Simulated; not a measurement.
## BaTiO3 (Barioperovskite): the gap up the ladder of methods

Aim: the gap of BaTiO3 (Barioperovskite) at several levels of theory on one structure, with the time that each takes.

Program: an electronic-structure code. Level of theory: density functionals, hybrids and G0W0, plane waves, PAW. Results are calculated unless marked as measured.

## 1. The structure

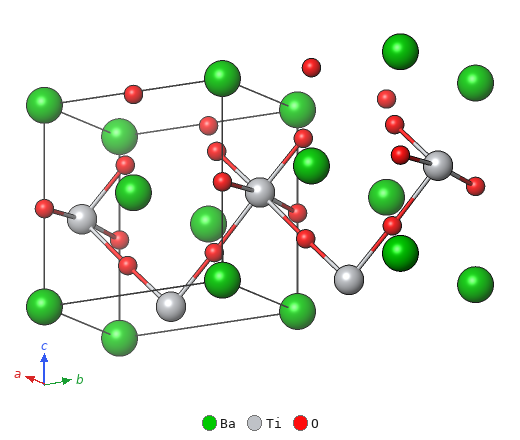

The starting structure, seen from a free direction (barium green, titanium light grey, oxygen red). 1×2×1 cells are drawn. This picture shows the conventional cell, with its axes. Some periodic images of atoms are drawn too.

The cell and positions come from the Crystallography Open Database and are kept as given unless a step says otherwise. Spin-orbit coupling is left out unless a step names it. The default PAW set here is soft_1. Its files were made with PBE; for other functionals the partial waves and projectors stay those of PBE.

## 2. LDA on the 6×6×6 mesh

Levels along a band path and on the mesh show where this functional puts the band edges.

This step: DFT, LDA, plane waves, PAW.

input.yaml

```yaml
crystal:
  lattice:
    - [3.9855, 0.0, 0.0]
    - [0.0, 2.8369, 2.84515]
    - [0.0, -2.8369, 2.84515]
  atoms:
    - { symbol: Ba, position: [0.0, 0.0, 0.0] }
    - { symbol: Ti, position: [0.5, 0.5124, 0.5124] }
    - { symbol: O, position: [0.0, 0.4874, 0.4874] }
    - { symbol: O, position: [0.5, 0.50524, 0.99184] }
    - { symbol: O, position: [0.5, 0.99184, 0.50524] }
kpoints:
  mp_grid: { grid: [6, 6, 6] }
  band_path:
    path:
      - [[0.0, 0.0, 0.0], [0.0, 0.5, 0.5], [0.0, 0.50144773, 0.49855227]]
      - [[0.0, 0.49855227, -0.49855227], [0.0, 0.0, 0.0], [0.5, 0.0, 0.0], [0.5, 0.49855227, -0.49855227]]
      - [[0.5, 0.50144773, 0.49855227], [0.5, 0.5, 0.5], [0.0, 0.5, 0.5]]
      - [[0.0, 0.0, 0.0], [0.0, 0.5, 0.0], [0.5, 0.5, 0.0], [0.5, 0.0, 0.0], [0.5, 0.5, 0.5]]
    npoints: 10
hamiltonian:
  xc: lda
  pseudopotentials: { kind: paw, paw: { folder: "./paw" } }
scf:
  occupations: { method: fermi_dirac, width: 0.02 }
  n_extra_bands: 5
output:
  eigenvalues: true
  write_density: true
  write_potential: true
  elf: true
  volumetric_format: npy
```

Command:

```bash
$ dft run input.yaml --threads 3 --pin off --max-ram 92160MiB --backend cuda --events-out ev --progress --plain --runs-dir out --devices 1 --max-vram 13GiB
```

Numbers of over 12 decimals in the logs are rounded to 6 here.

Output:

```text
Warning: <dir> the record states the generating functional pbe (its physics header spells it `PBE`), which answers neither for hamiltonian.xc's functional nor for the lda family's — results may be inconsistent (PPs are generated against a specific XC)
Warning: <dir> the record states the generating functional pbe (its physics header spells it `PBE`), which answers neither for hamiltonian.xc's functional nor for the lda family's — results may be inconsistent (PPs are generated against a specific XC)
Warning: <dir> the record states the generating functional pbe (its physics header spells it `PBE`), which answers neither for hamiltonian.xc's functional nor for the lda family's — results may be inconsistent (PPs are generated against a specific XC)
scf.n_extra_bands = 5 over 20 filled bands (N_el = 40.0): the run solves 25 bands
GPUs: using 1 of 1 available (devices: 1).
Engine: dft, x86_64-unknown-linux-gnu
Pseudopotentials: kind: paw
Pseudopotential: Ba, paw, valence charge 10, recommended cutoff 420 eV (normal), <dir>
Pseudopotential: Ti, paw, valence charge 12, recommended cutoff 420 eV (normal), <dir>
Pseudopotential: O, paw, valence charge 6, recommended cutoff 420 eV (normal), <dir>
Functional definition: SPW92
  exchange = slater_x
  correlation = pw_c
device memory: the entry about to start is reckoned to put 1.8 GiB on a device that reports 73.4 GiB free (of which the cap on the GPU budget leaves the run 13.0 GiB)
GPU FFT provider: cuFFT
GPU libraries: cuBLAS 13.8.2, cuFFT 12.4.0, cuSOLVER 12.3.4
Crystal: 5 atoms, lattice volume = 64.337 Å³
Basis set: ecut = 420 eV, 1249 PW (Γ)
Bands: 25, of which v1, the nominal top of the filled ones, is band 20 counted from 1 (19 counted from 0)
Symmetry: 4 space group operations
Space group: Amm2 (ITA 38), of the structure as read, at distance tolerance 4.0e-5 Å
k-points: 52 of 216 (time reversal used)
Non-local potential: Ba, projectors of the file, l = 0: 3, l = 1: 2, l = 2: 2, l = 3: 2
Non-local potential: Ti, projectors of the file, l = 0: 3, l = 1: 2, l = 2: 3, l = 3: 1
Non-local potential: O, projectors of the file, l = 0: 2, l = 1: 2, l = 2: 1
PAW form: soft (Blöchl's): semilocal exchange-correlation on the pseudo side does not see the compensation charge
PAW frozen core: Ba, regenerated for the run's functional, and the local potential with it (the file was generated under x = pbe(κ = 0.804, μ = 0.219515), c = pbe(β = 0.066725))
PAW frozen core: Ti, regenerated for the run's functional, and the local potential with it (the file was generated under x = pbe(κ = 0.804, μ = 0.219515), c = pbe(β = 0.066725))
PAW frozen core: O, regenerated for the run's functional, and the local potential with it (the file was generated under x = pbe(κ = 0.804, μ = 0.219515), c = pbe(β = 0.066725))
PAW one-centre angular grid: Ba, 194 points (default); XC on 64 Gauss nodes
PAW one-centre angular grid: Ti, 590 points (default); XC on 64 Gauss nodes
PAW one-centre angular grid: O, 110 points (default); XC on 64 Gauss nodes
Initial density: superposition of atomic densities (chi_scale 0.1, normalization cell, long waves kept (reshape's long-wave potential 0.00 eV rms))
Initial wavefunctions: pseudopotential atomic-orbital guess
GPU buffer pool allocated for 19683 grid points (all kernels)
GPU transforms: local potential and band sums: pruned to the plane-wave sphere, on 27×27×27
Functional: x = slater, c = lda
SCF iter   1: F=—  HF=-9905.095976 eV  |F-HF|=—  |Δ(HF+E_count)|=         —  Δρ=5.70e-2  dr2=2.16e0  ethr=3.10e-3  ⟨swp⟩=8.8  Hψ=6813  notcnv=0
preconditioner: auto → Resta (q_TF=auto, 2.521 Å⁻¹)  ε∞=5.9  [insulator: Δε(μ)=2.146 eV  Ē_g=11.409 eV  σ=0.020 eV  W_gap=1.00  n_scr=18 (ndim 8)  ℏωp=25.4 eV  f_vac=0.000  D(μ)=0.00/eV (n_scr^D=0)  ε∞_Penn≈5.9]
SCF iter   2: F=—  HF=-9904.675393 eV  |F-HF|=—  |Δ(HF+E_count)|=   4.21e-1  Δρ=2.54e-2  dr2=6.39e-1  ethr=3.10e-3  ⟨swp⟩=2.2  Hψ=2389  notcnv=0  defer=52
SCF iter   3: F=—  HF=-9904.556821 eV  |F-HF|=—  |Δ(HF+E_count)|=   1.19e-1  Δρ=7.94e-3  dr2=6.93e-2  ethr=1.60e-3  ⟨swp⟩=2.2  Hψ=2110  notcnv=0  defer=52
SCF iter   4: F=—  HF=-9904.536542 eV  |F-HF|=—  |Δ(HF+E_count)|=   2.03e-2  Δρ=1.80e-3  dr2=1.75e-3  ethr=1.73e-4  ⟨swp⟩=2.1  Hψ=2511  notcnv=0  defer=52
SCF iter   5: F=—  HF=-9904.536518 eV  |F-HF|=—  |Δ(HF+E_count)|=   2.44e-5  Δρ=3.26e-4  dr2=6.79e-5  ethr=4.36e-6  ⟨swp⟩=2.6  Hψ=2463  notcnv=0  defer=52
SCF iter   6: F=—  HF=-9904.536710 eV  |F-HF|=—  |Δ(HF+E_count)|=   1.92e-4  Δρ=6.09e-5  dr2=2.32e-6  ethr=1.70e-7  ⟨swp⟩=2.1  Hψ=1869  notcnv=0  defer=52
SCF iter   7: F=-9904.536710 eV  HF=-9904.536710 eV  |F-HF|=3.60e-8  |Δ(HF+E_count)|=   2.57e-7  Δρ=1.16e-5  dr2=6.72e-8  ethr=2.50e-10  ⟨swp⟩=7.8  Hψ=5280  notcnv=0
SCF 1 converged in 7 iterations: F = -9904.536710 eV  dr2 = 6.72e-8
[...]
device memory: the entry about to start is reckoned to put 2.2 GiB on a device that reports 77.0 GiB free (of which the cap on the GPU budget leaves the run 13.0 GiB)
NSCF: frozen V_eff on 114 k-points, pencils in batches of 32, up to order 112
SCF converged after 7 iterations
Free energy (F): -9904.536710 eV
Harris-Foulkes:  -9904.536710 eV  (|F-HF|=3.60e-8)
Internal energy: -9904.536710 eV  (E = F + TS)
E sigma→0 (E₀):  -9904.536710 eV
Fermi energy:    10.770295 eV
--- Per-component energies (eV) ---
  E_band       = -153.116848
  E_kinetic    = 940.984610
  E_local      = -2186.953609  (includes V_loc(G=0)·N_el)
  E_nonlocal   = 320.224531
  E_hartree    = 834.116640
  E_xc         = -525.730665
  E_vxc        = -548.850929  (∫ρ·V_xc dr)
  E_paw        = -6472.822772  (= ΣΔE_a)
  E_vpaw       = -346.763383  (= ΣTr[D̂ρ^β])
  E_aug_tail   = 0.002247  (compensation charges beyond the density's cutoff)
  E_ewald      = -2815.256928
  E_core_change = 0.899235  (= ΣΔE_core)
  E_smearing   = -0.000000  (= −TS)
  E_closure    = -0.000000  (closes the sum)
  Σ components = -9904.536710   (vs F -9904.536710, Δ=0.00e0)
--- Band table (eV; the first three rows and the last of 52) ---
  k-point 0: bands = [... 16 lower, 8.7177, 9.5266, 9.6368, 9.6826, 11.6709, 11.7342, 11.8982, 13.9526, ... 1 higher]
  k-point 1: bands = [... 16 lower, 8.5599, 9.0641, 9.3879, 9.5117, 11.7922, 12.1990, 12.2725, 13.9871, ... 1 higher]
  k-point 2: bands = [... 16 lower, 8.2074, 8.3040, 9.1579, 9.2498, 11.8655, 13.0100, 13.0526, 13.9866, ... 1 higher]
  k-point 51: bands = [... 16 lower, 7.5047, 9.7928, 9.8316, 9.8414, 14.0257, 14.0672, 14.0786, 16.5051, ... 1 higher]
```

Run time: 21 s. Hardware: 1 × NVIDIA H100 80GB HBM3 (shared by 6 runs) with 3 threads of AMD EPYC 7R13 (Zen 3), shared host; peak memory 0.92 GiB; 4.1 s of CPU time.

Reading the cycles: dr2 is the Hartree energy of the density residual (eV), the measure of convergence; HF is the Harris–Foulkes estimate of the energy, which meets the free energy F at convergence.

This step gave:

```
filled bands         : 20
gap                  : 1.830 eV
valence top at       : A_0
conduction bottom at : Γ
least direct gap     : 1.988 eV
```

Over mesh and path the gap is 1.830 eV, from k = (0.500, 0.499, -0.499) to k = Γ. The least direct gap found is 1.988 eV, at k = Γ. The program's warnings for this run: pseudo functional mismatch.

## 3. LDA+SOC on the 6×6×6 mesh

This run has two-component orbitals with spin-orbit coupling.

This step: DFT, LDA with spin-orbit coupling, plane waves, PAW.

input.yaml, the sections that differ from step 2:

```yaml
kpoints:
  mp_grid: { grid: [6, 6, 6] }
  band_path:
    path:
      - [0.0, 0.0, 0.0]
      - [0.0, 0.5, 0.5]
      - [0.5, 0.0, 0.0]
      - [0.5, 0.49855227, -0.49855227]
      - [0.5, 0.50144773, 0.49855227]
    npoints: 1
hamiltonian:
  xc: lda
  pseudopotentials: { kind: paw_fr, paw: { folder: "./paw" } }
scf:
  occupations: { method: fixed }
  n_extra_bands: 10
magnetization:
  noncollinear: true
  spin_orbit: true
# crystal, output: as in step 2
```

Output:

```text
[...]
GPUs: using 1 of 1 available (devices: 1).
[...]
non-collinear run that drives no moment, with spin-orbit: no starting moment large enough to seed its density (crystal.atoms[].spin), no starting occupations that ask for one, no magnetisation constraint and no magnetic field, so the semilocal B_xc is pinned to zero
[...]
GPU FFT provider: cuFFT
GPU libraries: cuBLAS 13.8.2, cuFFT 12.4.0, cuSOLVER 12.3.4
Crystal: 5 atoms, lattice volume = 64.337 Å³
Basis set: ecut = 420 eV, 1249 PW (Γ)
Bands: 50, of which v1, the nominal top of the filled ones, is band 40 counted from 1 (39 counted from 0)
Symmetry: 4 space group operations + 4 with time reversal
[...]
k-points: 52 of 216 (time reversal used)
Projection manifold: j_resolved (fully-relativistic pseudo-atomic orbitals)
[...]
GPU buffer pool allocated for 19683 grid points (all kernels)
[...]
Absolute magnetization: 0.0000 μB (∫|m|)
  site 0: m = (+0.0000, +0.0000, +0.0000) μB, |m| = 0.0000 μB  (R = 1.14 Å)
  site 1: m = (+0.0000, +0.0000, +0.0000) μB, |m| = 0.0000 μB  (R = 0.79 Å)
  site 2: m = (+0.0000, +0.0000, +0.0000) μB, |m| = 0.0000 μB  (R = 0.82 Å)
  site 3: m = (+0.0000, +0.0000, +0.0000) μB, |m| = 0.0000 μB  (R = 0.79 Å)
  site 4: m = (+0.0000, +0.0000, +0.0000) μB, |m| = 0.0000 μB  (R = 0.79 Å)
Free energy (F): -9909.195682 eV
[...]
Internal energy: -9909.195682 eV  (E = F + TS)
E sigma→0 (E₀):  -9909.195682 eV
Fermi energy:    9.842120 eV
[...]
--- Band table (eV; the first three rows and the last of 52) ---
  k-point 0: bands = [... 36 lower, 9.6424, 9.6424, 9.7140, 9.7140, 11.6673, 11.6673, 11.7331, 11.7331, ... 6 higher]
  k-point 1: bands = [... 36 lower, 9.3775, 9.3874, 9.5175, 9.5329, 11.7889, 11.7911, 12.1925, 12.1991, ... 6 higher]
  k-point 2: bands = [... 36 lower, 9.1498, 9.1509, 9.2533, 9.2563, 11.8632, 11.8639, 13.0027, 13.0074, ... 6 higher]
  k-point 51: bands = [... 36 lower, 9.8279, 9.8279, 9.8421, 9.8421, 14.0235, 14.0235, 14.0648, 14.0648, ... 6 higher]
[key lines of the parts left out:]
SCF converged after 9 iterations
Magnetization: |M| = 0.0000 μB,  M = (+0.0000, +0.0000, +0.0000) μB
```

It took 19 s on 1 × NVIDIA H100 80GB HBM3 (shared by 6 runs) with 3 threads; peak memory 1.1 GiB.

Numbers from this step:

- gap: 1.825 eV
- valence top at: A_0
- conduction bottom at: Γ
- least direct gap: 1.953 eV

Over mesh and listed points the gap is 1.825 eV, from k = (0.500, 0.499, -0.499) to k = Γ. The least direct gap found is 1.953 eV, at k = Γ. LDA+SOC against LDA: 1.825 − 1.830 = −0.005 eV, with the same mesh, set of files (read in its fully relativistic form for the spin-orbit run) and cutoff, and both edges at the same k points. The spin-orbit run sees mesh and listed points alone, so its gap is an upper bound: the coupling can move an edge off these points, the more so as this crystal has no centre of inversion, and the change over the zone, its sign included where it is small, is not known. The program's warnings for this run: pseudo functional mismatch.

## 4. r2SCAN on the 6×6×6 mesh

r2SCAN is a meta-GGA: it depends on the kinetic-energy density as well as on the density and its gradient.

This step: DFT, r2SCAN, plane waves, PAW.

input.yaml, the sections that differ from step 3:

```yaml
hamiltonian:
  xc: r2scan
  pseudopotentials: { kind: paw, paw: { folder: "./paw" } }
scf:
  occupations: { method: fixed }
  n_extra_bands: 5
output:
  eigenvalues: true
# crystal, kpoints: as in step 3
# magnetization: removed
```

Output:

```text
[...]
GPUs: using 1 of 1 available (devices: 1).
[...]
GPU FFT provider: cuFFT
GPU libraries: cuBLAS 13.8.2, cuFFT 12.4.0, cuSOLVER 12.3.4
Crystal: 5 atoms, lattice volume = 64.337 Å³
Basis set: ecut = 500 eV, 1639 PW (Γ), exchange–correlation on 120×120×120 points (64 copies of the dense FFT grid, shifted against one another)
[...]
--- Band table (eV; the first three rows and the last of 52) ---
  k-point 0: bands = [... 16 lower, 8.7742, 9.6057, 9.6942, 9.7370, 12.1790, 12.2361, 12.3854, 14.2803, ... 1 higher]
  k-point 1: bands = [... 16 lower, 8.6337, 9.1349, 9.4641, 9.5711, 12.2896, 12.6705, 12.7396, 14.3107, ... 1 higher]
  k-point 2: bands = [... 16 lower, 8.3088, 8.4049, 9.2230, 9.3014, 12.3574, 13.4491, 13.4906, 14.3101, ... 1 higher]
  k-point 51: bands = [... 16 lower, 7.5647, 9.8609, 9.9006, 9.9112, 14.4561, 14.4972, 14.5103, 17.2661, ... 1 higher]
[key lines of the parts left out:]
SCF converged after 9 iterations
Free energy (F): -10183.932418 eV
Fermi energy:    9.911191 eV
```

It took 16 s on 1 × NVIDIA H100 80GB HBM3 (shared by 6 runs) with 3 threads; peak memory 0.97 GiB.

This step gave:

```
gap                  : 2.268 eV
valence top at       : A_0
conduction bottom at : Γ
least direct gap     : 2.442 eV
```

Over mesh and listed points the gap is 2.268 eV, from k = (0.500, 0.499, -0.499) to k = Γ. The least direct gap found is 2.442 eV, at k = Γ. r2SCAN against LDA: 2.268 − 1.830 = +0.438 eV. The runs also differ in plane-wave cutoff (420 eV and 500 eV), so how much of this comes from the functional alone is not known.

## 5. HSE06 on the 4×4×4 mesh

HSE06 mixes in a quarter of exact exchange at short range.

This step: DFT, HSE06, plane waves, PAW.

input.yaml, as its differences from that of step 4:

```diff
@@ -12,3 +12,3 @@
 kpoints:
-  mp_grid: { grid: [6, 6, 6] }
+  mp_grid: { grid: [4, 4, 4] }
   band_path:
@@ -22,3 +22,3 @@
 hamiltonian:
-  xc: r2scan
+  xc: hse06
   pseudopotentials: { kind: paw, paw: { folder: "./paw" } }
```

Output:

```text
[...]
GPUs: using 1 of 1 available (devices: 1).
[...]
davidson cushion auto → on  (no smearing: the cushion is to keep the highest requested band from converging to the state above it; pin scf.eigensolver.cushion to override)
[...]
GPU FFT provider: cuFFT
GPU libraries: cuBLAS 13.8.2, cuFFT 12.4.0, cuSOLVER 12.3.4
Crystal: 5 atoms, lattice volume = 64.337 Å³
Basis set: ecut = 420 eV, 1249 PW (Γ)
[...]
Fermi energy:    9.203120 eV
[...]
--- Band table (eV; the first three rows and the last of 21) ---
  k-point 0: bands = [... 16 lower, 8.0128, 8.9197, 9.0013, 9.0463, 12.5161, 12.5759, 12.7237, 14.6429, ... 1 higher]
  k-point 1: bands = [... 16 lower, 7.7071, 7.9252, 8.6264, 8.7160, 12.6776, 13.5000, 13.5570, 14.6806, ... 1 higher]
  k-point 2: bands = [... 16 lower, 7.2820, 7.4773, 8.3769, 8.4437, 12.7518, 14.3583, 14.3881, 14.6774, ... 1 higher]
  k-point 20: bands = [... 16 lower, 6.7426, 9.1507, 9.1901, 9.2031, 15.0931, 15.1458, 15.1610, 17.5077, ... 1 higher]
[key lines of the parts left out:]
Free energy (F): -10163.600678 eV
```

It took 33 s on 1 × NVIDIA H100 80GB HBM3 (shared by 6 runs) with 3 threads; peak memory 1.2 GiB; 15 s of CPU time.

Numbers from this step:

* gap: 3.313 eV
* valence top at: A_0
* conduction bottom at: Γ
* least direct gap: 3.470 eV
* exact-exchange fraction: 0.25

Over mesh and listed points the gap is 3.313 eV, from k = (0.500, 0.499, -0.499) to k = Γ. The least direct gap found is 3.470 eV, at k = Γ. HSE06 against LDA: 3.313 − 1.830 = +1.483 eV. The runs also differ in mesh (6×6×6 and 4×4×4), so how much of this comes from the functional alone is not known.

## 6. PBE0 on the 4×4×4 mesh

PBE0 mixes in a quarter of exact exchange at all distances.

This step: DFT, PBE0, plane waves, PAW.

input.yaml, as its differences from that of step 5:

```diff
@@ -22,3 +22,3 @@
 hamiltonian:
-  xc: hse06
+  xc: pbe0
   pseudopotentials: { kind: paw, paw: { folder: "./paw" } }
```

Output:

```text
[...]
GPUs: using 1 of 1 available (devices: 1).
[...]
GPU FFT provider: cuFFT
GPU libraries: cuBLAS 13.8.2, cuFFT 12.4.0, cuSOLVER 12.3.4
Crystal: 5 atoms, lattice volume = 64.337 Å³
Basis set: ecut = 420 eV, 1249 PW (Γ)
Bands: 25, of which v1, the nominal top of the filled ones, is band 20 counted from 1 (19 counted from 0)
Symmetry: 4 space group operations
[...]
k-points: 21 of 64 (time reversal used)
[...]
Fermi energy:    8.811812 eV
[...]
--- Band table (eV; the first three rows and the last of 21) ---
  k-point 0: bands = [... 16 lower, 7.6305, 8.5406, 8.6227, 8.6682, 12.8713, 12.9321, 13.0814, 15.0075, ... 1 higher]
  k-point 1: bands = [... 16 lower, 7.3125, 7.5284, 8.2437, 8.3341, 13.0348, 13.8721, 13.9301, 15.0461, ... 1 higher]
  k-point 2: bands = [... 16 lower, 6.8780, 7.0719, 7.9929, 8.0606, 13.1097, 14.7440, 14.7741, 15.0430, ... 1 higher]
  k-point 20: bands = [... 16 lower, 6.3424, 8.7589, 8.7990, 8.8118, 15.4834, 15.5368, 15.5521, 17.8778, ... 1 higher]
[key lines of the parts left out:]
Free energy (F): -10163.085787 eV
```

Elapsed: 27 s, on 1 × NVIDIA H100 80GB HBM3 (shared by 6 runs) with 3 threads; peak memory 1.2 GiB; 16 s of CPU time.

Numbers from this step:

* gap: 4.060 eV
* valence top at: A_0
* conduction bottom at: Γ
* least direct gap: 4.203 eV
* exact-exchange fraction: 0.25

Over mesh and listed points the gap is 4.060 eV, from k = (0.500, 0.499, -0.499) to k = Γ. The least direct gap found is 4.203 eV, at k = Γ. PBE0 against HSE06: 4.060 − 3.313 = +0.747 eV, with the same mesh, files and cutoff, and both edges at the same k points.

(Part 1 of 2 ends here.)

[Paths, hosts, dates, memory and timing lines, banners, echoed tables and standing remarks are left out of the program output.]

[Logs are printed without paths, hosts, clocks, repeated set-up lines and the standing remarks that a program may print on its own settings, such as how far it seeks lower states.]

[Runs of the session that timed out or met a known fault of the program may be left out.]

[Cells called generated may have been cut or substituted from an entry of the Crystallography Open Database or the Materials Project.]

[Hosts, paths, dates, database ids (printed as entryN), source tags and the programs' standing remarks are cut or masked in the printed files.]

[Where an RPA ε∞ is given, it is that of the G0W0 mesh and is not shown converged in it. Names of k-points follow the symmetry that the program found, which can be lower than the space group named. Band edges on a path are those of the sampled points; other points can move an edge, and change direct to indirect where valleys lie close.]

[Hybrid gaps are those of their k-mesh and are not shown converged in it.]
